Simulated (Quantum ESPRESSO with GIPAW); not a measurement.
# Chemical-shift anisotropy of ¹⁹F in YOF

YOF, trigonal, space group R3̄m (No. 166). The magnetic shielding tensors come from a GIPAW calculation (PBEsol, Quantum ESPRESSO), after atoms and cell had been relaxed. Shifts (zero: CFCl₃) follow from the shieldings by a line fitted to 14 measured values of other solids, which scatter about it by 7.1 ppm. The plot shows what the F site would give in a powder that doesn't spin, from the shielding tensor alone; couplings to other nuclei are left out, and 1.2 ppm of broadening is added. The tensor is scaled by the slope of the line, as the shift is.

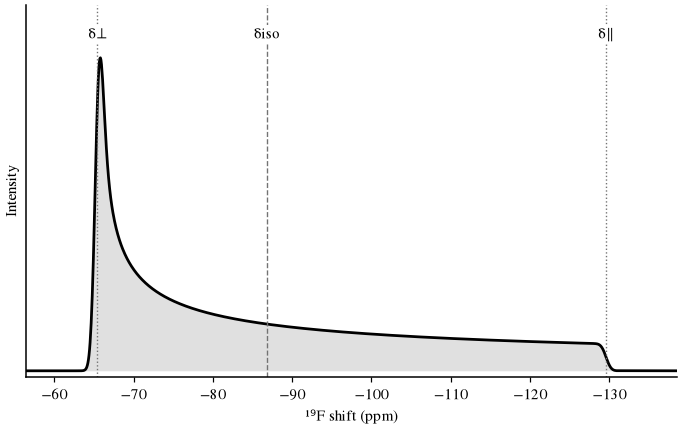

Each F atom has four Y at 2.42 Å. Two of the three principal shifts coincide, so the pattern has one high edge at δ⊥ = −65.4 ppm, where the field lies across the unique axis, and runs out at δ∥ = −129.6 ppm, where it lies along it. Far more crystallites have the axis across the field than along it, which is why the edge at δ⊥ is the high one. The span is 64.2 ppm and the skew 1.00; the mean of the three, −86.8 ppm, is where the line stands under fast magic-angle spinning.

Wall times in the study that this comes from, which may hold more runs than are used here (PBEsol, YOF, 6 atoms, k-mesh 5×5×5, cutoff 55 Ry), all on 4 MPI ranks of Arm Neoverse V1, shared host:

| program | run | wall time |
| --- | --- | --- |
| Quantum ESPRESSO's pw.x | SCF | 45 s |
| Quantum ESPRESSO's gipaw.x | NMR shieldings | 11 min |

Each time is that of one step. Some steps read the files of earlier runs, which need not all be listed here.

[This study's Quantum ESPRESSO runs used a patched development version (8.0dev).]
